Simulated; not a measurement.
# TlBr (Pm-3m): phonons at finite temperature, part 2 of 2

Wanted: self-consistent phonon frequencies, thermal pressure and a stability verdict for TlBr.

DFT LDA, scalar-relativistic, plane waves, PAW.

So far. Step 2 (A first coarse run): The start is under -2.6 GPa at this level and looks like an insulator or semiconductor on this mesh. Step 5 (Tight relaxation): The residual pressure is -0.0086 GPa, small enough for phonons. The relaxed cell has a = 3.840 Å (conventional setting).

## Step 6: Self-consistent phonons

Harmonic theory ignores how far atoms move; here frames sampled at temperature supply the forces, and the run stops at an error target or a frame limit.

File input.yaml:

```yaml
crystal:
  lattice:
    - [3.8395932552, 0.0, 0.0]
    - [0.0, 3.8395932552, 0.0]
    - [0.0, 0.0, 3.8395932552]
  atoms:
    - { symbol: Tl, position: [0.0, 0.0, 0.0] }
    - { symbol: Br, position: [0.5, 0.5, 0.5] }
kpoints:
  mp_grid: { grid: [6, 6, 6] }
hamiltonian:
  xc: lda
scf:
  occupations: { method: fixed }
output:
  stress: true
  eigenvalues: true
phonons:
  method: fd
  dielectric: false
  supercell: [3, 3, 3]
  temperatures: { t_max: 1000, t_step: 50 }
  qpath:
    path:
      - [[0.0, 0.0, 0.0], [0.0, 0.5, 0.0], [0.5, 0.5, 0.0], [0.0, 0.0, 0.0], [0.5, 0.5, 0.5], [0.0, 0.5, 0.0]]
      - [[0.5, 0.5, 0.0], [0.5, 0.5, 0.5]]
    npoints: 10
  self_consistent:
    temperatures: [100.0, 300.0]
    max_frames: 128
    max_frequency_error: 2.0
```

Launch:

```console
dft run input.yaml --threads 18 --pin off --max-ram 92160MiB --backend cuda --events-out ev --progress --plain --runs-dir out
```

Numbers of over 12 decimals in the logs are rounded to 6 here.

Log:

```text
[...]
Crystal: 54 atoms, lattice volume = 1528.338 Å³
Basis set: ecut = 420 eV, 29855 PW (Γ)
Bands: 324, of which v1, the nominal top of the filled ones, is band 270 counted from 1 (269 counted from 0)
Symmetry: 1296 space group operations
k-points: 4 of 8
[...]
SCF iter   1: F=—  HF=-373731.979526 eV  |F-HF|=—  |Δ(HF+E_count)|=         —  Δρ=2.67e-8  dr2=9.50e-12  ethr=1.00e-12  ⟨swp⟩=3.0  Hψ=3234  notcnv=0
[...]
SCF iter   2: F=-373731.979526 eV  HF=-373731.979526 eV  |F-HF|=0.00e0  |Δ(HF+E_count)|=  1.16e-10  Δρ=1.12e-8  dr2=8.58e-13  ethr=1.00e-12  ⟨swp⟩=4.0  Hψ=3631  notcnv=0
SCF 1 converged in 2 iterations: F = -373731.979526 eV  dr2 = 8.58e-13
[...]
Symmetry: 6 space group operations
[...]
SCF 2 converged in 7 iterations: F = -373731.979522 eV  dr2 = 3.12e-12
[...]
k-points: 6 of 8
[...]
SCF 3 converged in 7 iterations: F = -373731.979521 eV  dr2 = 1.64e-12
[...]
── the supercell at rest and the probe, ahead of the frames of phonons at temperature ──
[...]
SCF 1 converged in 7 iterations: F = -373731.979526 eV  dr2 = 3.50e-9
[...]
SCF 2 converged in 8 iterations: F = -373731.978672 eV  dr2 = 1.31e-9
[...]
── population 1 of phonons at temperature: 8 frames at 300 K, the first ──
── frame 1/8 of population 1 ──
concurrent solve slots: 4 of 6 are kept, ahead of what memory takes: no pass of the eigensolver takes more rounds on 4
[...]
SCF 1 converged in 8 iterations: F = -373729.299651 eV  dr2 = 5.13e-9
[...]
── frame 2/8 of population 1 ──
[...]
SCF 1 converged in 8 iterations: F = -373729.357079 eV  dr2 = 3.53e-9
── frame 3/8 of population 1 ──
[...]
SCF 1 converged in 8 iterations: F = -373729.479506 eV  dr2 = 4.44e-9
[...]
── frame 4/8 of population 1 ──
[...]
SCF 1 converged in 8 iterations: F = -373729.058574 eV  dr2 = 4.07e-9
── frame 5/8 of population 1 ──
[...]
SCF 1 converged in 8 iterations: F = -373729.705031 eV  dr2 = 3.41e-9
[...]
SCF 1 converged in 8 iterations: F = -373729.625395 eV  dr2 = 4.70e-9
[...]
SCF 1 converged in 8 iterations: F = -373729.437021 eV  dr2 = 3.60e-9
[...]
SCF 1 converged in 8 iterations: F = -373729.831872 eV  dr2 = 3.40e-9
[...]
SCF 1 converged in 8 iterations: F = -373730.031772 eV  dr2 = 3.72e-9
[...]
SCF 1 converged in 8 iterations: F = -373730.035770 eV  dr2 = 3.17e-9
[...]
SCF 1 converged in 8 iterations: F = -373730.341070 eV  dr2 = 3.49e-9
[...]
SCF 1 converged in 8 iterations: F = -373730.407820 eV  dr2 = 3.03e-9
[...]
SCF 1 converged in 8 iterations: F = -373729.817784 eV  dr2 = 4.76e-9
[...]
SCF 1 converged in 8 iterations: F = -373729.663939 eV  dr2 = 4.83e-9
[...]
SCF 1 converged in 8 iterations: F = -373730.219235 eV  dr2 = 4.58e-9
[...]
SCF 1 converged in 8 iterations: F = -373730.324562 eV  dr2 = 3.61e-9
[...]
SCF 1 converged in 8 iterations: F = -373731.392486 eV  dr2 = 1.01e-9
[...]
SCF 1 converged in 8 iterations: F = -373731.381709 eV  dr2 = 1.99e-9
[...]
SCF 1 converged in 8 iterations: F = -373731.332310 eV  dr2 = 1.22e-9
[...]
SCF 1 converged in 8 iterations: F = -373731.359965 eV  dr2 = 1.68e-9
[...]
SCF 1 converged in 8 iterations: F = -373731.189213 eV  dr2 = 1.94e-9
[...]
SCF 1 converged in 8 iterations: F = -373731.170898 eV  dr2 = 2.31e-9
[...]
SCF 1 converged in 8 iterations: F = -373731.203488 eV  dr2 = 1.95e-9
[...]
SCF 1 converged in 8 iterations: F = -373731.234698 eV  dr2 = 1.80e-9
[...]
SCF converged after 2 iterations
[...]
46.38       53.23 ±  0.14       50.74 ±  0.19
            46.38       53.23 ±  0.14       50.74 ±  0.19
      q 0.0000 0.0000 0.3333, and 5 like it
            22.33       25.18 ±  0.04       23.68 ±  0.05
            22.33       25.18 ±  0.04       23.68 ±  0.05
            58.99       59.86 ±  0.09       58.33 ±  0.10
            61.65       65.12 ±  0.10       62.09 ±  0.13
            61.65       65.12 ±  0.10       62.09 ±  0.13
           115.24      117.13 ±  0.27      114.39 ±  0.36
      q 0.0000 0.3333 0.3333, and 11 like it
            21.04       24.88 ±  0.02       23.18 ±  0.05
            33.61       33.60 ±  0.03       33.24 ±  0.03
            53.06       54.45 ±  0.03       52.77 ±  0.06
            57.11       61.09 ±  0.08       57.94 ±  0.13
            69.68       75.17 ±  0.08       73.08 ±  0.10
            93.26       95.82 ±  0.12       92.99 ±  0.24
      q 0.3333 0.3333 0.3333, and 7 like it
            39.28       41.13 ±  0.05       39.78 ±  0.05
            39.28       41.13 ±  0.05       39.78 ±  0.05
            44.75       46.07 ±  0.05       44.80 ±  0.06
            78.05       81.91 ±  0.14       79.44 ±  0.14
            88.71       91.43 ±  0.03       88.75 ±  0.12
            88.71       91.43 ±  0.03       88.75 ±  0.12
  at 300 K
    the largest error of a frequency is 0.20 times what was asked for; the fitted model misses 3.7 % of the forces, every mode counted alike and far frames for less, of frames that it was not fitted to; the frames count as 8.5 of this Gaussian
    softest of the free energy's second derivatives: 25.02 ± 0.10 cm⁻¹ at q 0.0000 0.6667 0.0000; not told ahead of this temperature's last population
    the crystal stands in this phase at this temperature, as far as these wave vectors tell
    the ions' mean positions are those at rest
    free energy -13842.126259 ± 0.000132 eV a cell, of which vibrations -0.201091; entropy 111.646 ± 0.057 J/(mol·K) of cells
      by the supercell's own 159 modes alone, which lack the rigid motions: not to be laid beside figures on a mesh. There are none: the force constants hold no dipole–dipole term between the supercell's wave vectors
      the supercell's own free energy is the best Gaussian's, an upper bound on the crystal's: what lies beyond it on the fitted surface stands below, to be added
    pressure 1.0549 ± 0.0073 GPa; at rest 0.0163, so that the ions' motion makes +1.0386
      stress (GPa, positive in compression): xx 1.0549 ± 0.0073, yy 1.0549 ± 0.0073, zz 1.0549 ± 0.0073, yz 0.0000 ± 0.0000, xz 0.0000 ± 0.0000, xy 0.0000 ± 0.0000
[...]
beyond the Gaussian, in the hollow that it stands in and those that the ions reach from there, by exact statistics on the surface that is fitted to the frames (rings of 2 beads):
      free energy -0.004840 ± 0.000114 eV a cell
      leaving out a pair of frames, or group of many, changes the fitted energy by up to 0.10 k_B T, T the rings' temperature (one standard deviation); of these ± those of the frequencies lack the bias that few frames leave, and those of the mean squares the mean places' part of it
      pressure +0.1051 ± 0.0065 GPa; with it, by the rings' own mean, 1.1600 ± 0.0083, so that the ions' motion makes +1.1437: by the supercell's own 159 modes alone, as the Gaussian's
      mean square displacement, over the three axes, of site 0 from 0, Tl, the most changed: 0.08443 ± 0.00053 Å², of which +0.01526 beyond the Gaussian's
      softest frequency by how far the rings' centres move (above zero always: no sign of whether the crystal stands): 25.02 ± 0.13 cm⁻¹ at q 0.0000 0.0000 0.3333
    frequencies (cm⁻¹; below zero: imaginary; ±: error) of the harmonic crystal, of the Gaussian, of the free energy's second derivatives, each in its own ascending order
      q 0.0000 0.0000 0.0000
            46.38       61.04 ±  0.31       55.09 ±  0.45
            46.38       61.04 ±  0.31       55.09 ±  0.45
            46.38       61.04 ±  0.31       55.09 ±  0.45
      q 0.0000 0.0000 0.3333, and 5 like it
            22.33       28.42 ±  0.06       25.02 ±  0.10
            22.33       28.42 ±  0.06       25.02 ±  0.10
            58.99       61.29 ±  0.13       57.76 ±  0.18
            61.65       69.61 ±  0.13       62.80 ±  0.23
            61.65       69.61 ±  0.13       62.80 ±  0.23
           115.24      119.47 ±  0.46      113.43 ±  0.68
      q 0.0000 0.3333 0.3333, and 11 like it
            21.04       29.12 ±  0.08       25.31 ±  0.13
            33.61       33.68 ±  0.10       32.81 ±  0.14
            53.06       56.25 ±  0.12       52.46 ±  0.16
            57.11       66.10 ±  0.29       58.99 ±  0.65
            69.68       82.19 ±  0.15       77.00 ±  0.28
            93.26       99.56 ±  0.16       93.36 ±  0.23
      q 0.3333 0.3333 0.3333, and 7 like it
            39.28       43.51 ±  0.11       40.33 ±  0.16
            39.28       43.51 ±  0.11       40.33 ±  0.16
            44.75       47.96 ±  0.13       45.12 ±  0.24
            78.05       87.38 ±  0.08       81.51 ±  0.15
            88.71       95.18 ±  0.18       89.12 ±  0.34
            88.71       95.18 ±  0.18       89.12 ±  0.34
```

Wall time 50 s (1 × NVIDIA GB200 with 18 threads of Arm Neoverse V2, shared host); peak memory 2.4 GiB; 9.7 min of CPU time.

Numbers from this step:

```yaml
point_group: m-3m
frames_solved: 24
pressure_of_the_lattice_at_rest: 0.01633 GPa
```

100 K; each column in its own order of rank; one wavevector of each set of like ones; translations left out; no LO-TO term. Modes at 100K, by row:

| q1 | q2 | q3 | rank | harmonic (cm⁻¹) | gaussian (cm⁻¹) | gaussian error (cm⁻¹) | hessian (cm⁻¹) | hessian error (cm⁻¹) | path integral (cm⁻¹) | path integral error (cm⁻¹) |
| --- | --- | --- | --- | --- | --- | --- | --- | --- | --- | --- |
| 0 | 0 | 0 | 1 | 46.4 | 53.2 | 0.1 | 50.7 | 0.2 | 50.7 | 0.2 |
| 0 | 0 | 0 | 2 | 46.4 | 53.2 | 0.1 | 50.7 | 0.2 | 50.7 | 0.2 |
| 0 | 0 | 0 | 3 | 46.4 | 53.2 | 0.1 | 50.7 | 0.2 | 50.7 | 0.2 |
| 0 | 0 | 0.3333 | 1 | 22.3 | 25.2 | 0 | 23.7 | 0.1 | 23.8 | 0.1 |
| 0 | 0 | 0.3333 | 2 | 22.3 | 25.2 | 0 | 23.7 | 0.1 | 23.8 | 0.1 |
| 0 | 0 | 0.3333 | 3 | 59 | 59.9 | 0.1 | 58.3 | 0.1 | 58.2 | 0.1 |
| 0 | 0 | 0.3333 | 4 | 61.7 | 65.1 | 0.1 | 62.1 | 0.1 | 62 | 0.2 |
| 0 | 0 | 0.3333 | 5 | 61.7 | 65.1 | 0.1 | 62.1 | 0.1 | 62 | 0.2 |
| 0 | 0 | 0.3333 | 6 | 115.2 | 117.1 | 0.3 | 114.4 | 0.4 | 114.3 | 0.3 |
| 0 | 0.3333 | 0.3333 | 1 | 21 | 24.9 | 0 | 23.2 | 0.1 | 23.3 | 0.1 |
| 0 | 0.3333 | 0.3333 | 2 | 33.6 | 33.6 | 0 | 33.2 | 0 | 33.2 | 0 |
| 0 | 0.3333 | 0.3333 | 3 | 53.1 | 54.5 | 0 | 52.8 | 0.1 | 52.7 | 0.1 |
| 0 | 0.3333 | 0.3333 | 4 | 57.1 | 61.1 | 0.1 | 57.9 | 0.1 | 57.9 | 0.1 |
| 0 | 0.3333 | 0.3333 | 5 | 69.7 | 75.2 | 0.1 | 73.1 | 0.1 | 73.1 | 0.1 |
| 0 | 0.3333 | 0.3333 | 6 | 93.3 | 95.8 | 0.1 | 93 | 0.2 | 92.8 | 0.2 |
| 0.3333 | 0.3333 | 0.3333 | 1 | 39.3 | 41.1 | 0 | 39.8 | 0.1 | 39.7 | 0.1 |
| 0.3333 | 0.3333 | 0.3333 | 2 | 39.3 | 41.1 | 0 | 39.8 | 0.1 | 39.7 | 0.1 |
| 0.3333 | 0.3333 | 0.3333 | 3 | 44.7 | 46.1 | 0.1 | 44.8 | 0.1 | 44.7 | 0 |
| 0.3333 | 0.3333 | 0.3333 | 4 | 78.1 | 81.9 | 0.1 | 79.4 | 0.1 | 79.4 | 0.2 |
| 0.3333 | 0.3333 | 0.3333 | 5 | 88.7 | 91.4 | 0 | 88.7 | 0.1 | 88.6 | 0.1 |
| 0.3333 | 0.3333 | 0.3333 | 6 | 88.7 | 91.4 | 0 | 88.7 | 0.1 | 88.6 | 0.1 |

300 K; each column in its own order of rank; one wavevector of each set of like ones; translations left out; no LO-TO term. Modes at 300K, by row:

```
    q1      q2      q3  rank  harmonic (cm⁻¹)  gaussian (cm⁻¹)  gaussian error (cm⁻¹)  hessian (cm⁻¹)  hessian error (cm⁻¹)  path integral (cm⁻¹)  path integral error (cm⁻¹)
     0       0       0     1             46.4               61                    0.3            55.1                   0.4                  55.4                         0.5
     0       0       0     2             46.4               61                    0.3            55.1                   0.4                  55.4                         0.5
     0       0       0     3             46.4               61                    0.3            55.1                   0.4                  55.4                         0.5
     0       0  0.3333     1             22.3             28.4                    0.1              25                   0.1                    25                         0.1
     0       0  0.3333     2             22.3             28.4                    0.1              25                   0.1                    25                         0.1
     0       0  0.3333     3               59             61.3                    0.1            57.8                   0.2                  57.1                         0.2
     0       0  0.3333     4             61.7             69.6                    0.1            62.8                   0.2                    62                         0.3
     0       0  0.3333     5             61.7             69.6                    0.1            62.8                   0.2                    62                         0.3
     0       0  0.3333     6            115.2            119.5                    0.5           113.4                   0.7                 112.4                         0.7
     0  0.3333  0.3333     1               21             29.1                    0.1            25.3                   0.1                  25.6                         0.1
     0  0.3333  0.3333     2             33.6             33.7                    0.1            32.8                   0.1                  32.4                         0.1
     0  0.3333  0.3333     3             53.1             56.3                    0.1            52.5                   0.2                  51.7                         0.2
     0  0.3333  0.3333     4             57.1             66.1                    0.3              59                   0.7                  58.2                         0.4
     0  0.3333  0.3333     5             69.7             82.2                    0.2              77                   0.3                  77.1                         0.2
     0  0.3333  0.3333     6             93.3             99.6                    0.2            93.4                   0.2                  92.6                         0.2
0.3333  0.3333  0.3333     1             39.3             43.5                    0.1            40.3                   0.2                  40.1                         0.2
0.3333  0.3333  0.3333     2             39.3             43.5                    0.1            40.3                   0.2                  40.1                         0.2
0.3333  0.3333  0.3333     3             44.7               48                    0.1            45.1                   0.2                  44.9                         0.2
0.3333  0.3333  0.3333     4             78.1             87.4                    0.1            81.5                   0.1                    81                         0.2
0.3333  0.3333  0.3333     5             88.7             95.2                    0.2            89.1                   0.3                  88.2                         0.2
0.3333  0.3333  0.3333     6             88.7             95.2                    0.2            89.1                   0.3                  88.2                         0.2
```

By temperature, by row:

```
T (K)  verdict  pressure (GPa)  error (GPa)  vibrational free energy (eV/cell)  entropy (J/mol-cell/K)  free energy beyond the Gaussian (eV/cell)  mean-square displacement of the first Tl, sum over three axes, rings (Å²)  rings doubtful
  100   stable          0.4362       0.0023                           -0.01171                   62.49                                   -6.83e-4                                                                    0.03117           false
  300   stable           1.055       0.0073                            -0.2011                   111.6                                   -0.00484                                                                    0.08443           false
```

Lowest frequency on the supercell's wavevectors (translations apart) against temperature:

| temperature (K) | harmonic (cm⁻¹) | gaussian (cm⁻¹) | hessian (cm⁻¹) | path integral (cm⁻¹) |
| --- | --- | --- | --- | --- |
| 100.0 | 21.0 | 24.9 | 23.2 | 23.3 |
| 300.0 | 21.0 | 28.4 | 25.0 | 25.0 |

Free-energy Hessian at 300 K, interpolated by phonopy, no LO-TO term. Phonon branches along the path, in cm⁻¹:

| point | branch 1 | branch 2 | branch 3 | branch 4 | branch 5 | branch 6 |
| --- | --- | --- | --- | --- | --- | --- |
| Γ | 0 | 0 | 0 | 55 | 55 | 55 |
| X | 28 | 28 | 66 | 66 | 75 | 122 |
| M | 24 | 36 | 36 | 55 | 79 | 79 |
| Γ | 0 | 0 | 0 | 55 | 55 | 55 |
| R | 47 | 47 | 47 | 100 | 100 | 100 |
| X | 28 | 28 | 66 | 66 | 75 | 122 |
| jump to M | 24 | 36 | 36 | 55 | 79 | 79 |
| R | 47 | 47 | 47 | 100 | 100 | 100 |

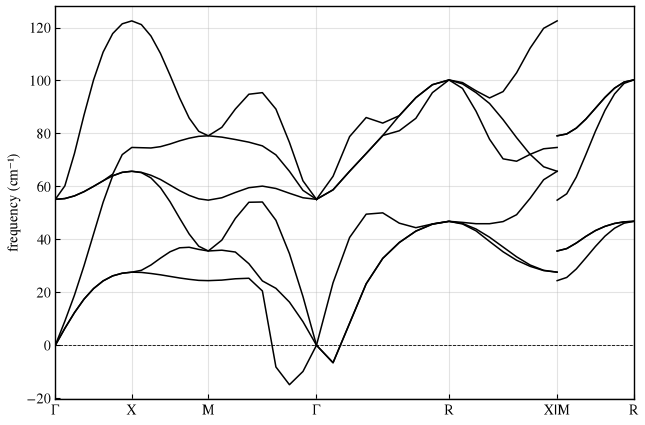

Phonon branches along the path.

The highest branch reaches 122 cm⁻¹ on this path, at X. A branch goes imaginary (drawn negative), down to -14.9 cm⁻¹ between M and Γ, between computed points or near Γ, where interpolation can make such dips.

## Step 7: Summary of results

| Item | Value |
| --- | --- |
| 100 K | stable; softest mode 23.2 cm⁻¹ (harmonic 21.0); pressure 0.436 GPa |
| 300 K | stable; softest mode 25.0 cm⁻¹ (harmonic 21.0); pressure 1.05 GPa |

In words: At fixed cell TlBr is judged stable at 100 K and stable at 300 K. The crystal is harmonically stable on these wavevectors; at fixed cell its lowest frequency is 21.0 cm⁻¹ in the harmonic picture and 25.0 cm⁻¹ from the free energy at 300 K. The free-energy curvature lies below the Gaussian's frequency because the cubic (bubble) term lowers it; of these two only the curvature can turn negative. Between the supercell's wavevectors the interpolated curvature still turns negative (15i cm⁻¹), which interpolation from a small supercell can cause. At 300 K the largest relative shift among harmonically stable modes above 20 cm⁻¹ that exceeds three times its error is at q = (0, 0.3333, 0.3333): 21 cm⁻¹ becomes 25.3 ± 0.1 cm⁻¹, matching modes by rank. The pressure column includes 0.016 GPa of the lattice at rest on the supercell's coarser k-mesh; in the Gaussian the ions' motion adds +1.04 GPa at 300 K, from the supercell's own modes alone. The cell is held fixed, the 54-atom supercell samples only its own wavevectors, and LO–TO splitting and linewidths are not included; the verdicts are statistical. The PAW files were made for PBE and are used here under another functional, for which the program regenerates the frozen cores. The cell of these runs is 10 % smaller in volume than the database cell; frequencies and all that rests on them shift with it.

[Logs are printed without paths, hosts, clocks, repeated set-up lines and the standing remarks that a program may print on its own settings, such as how far it seeks lower states.]

[Hosts, paths, dates, database ids (printed as entryN), source tags and the programs' standing remarks are cut or masked in the printed files.]

[A step with changed settings may run another functional than the one named; its input shows which.]
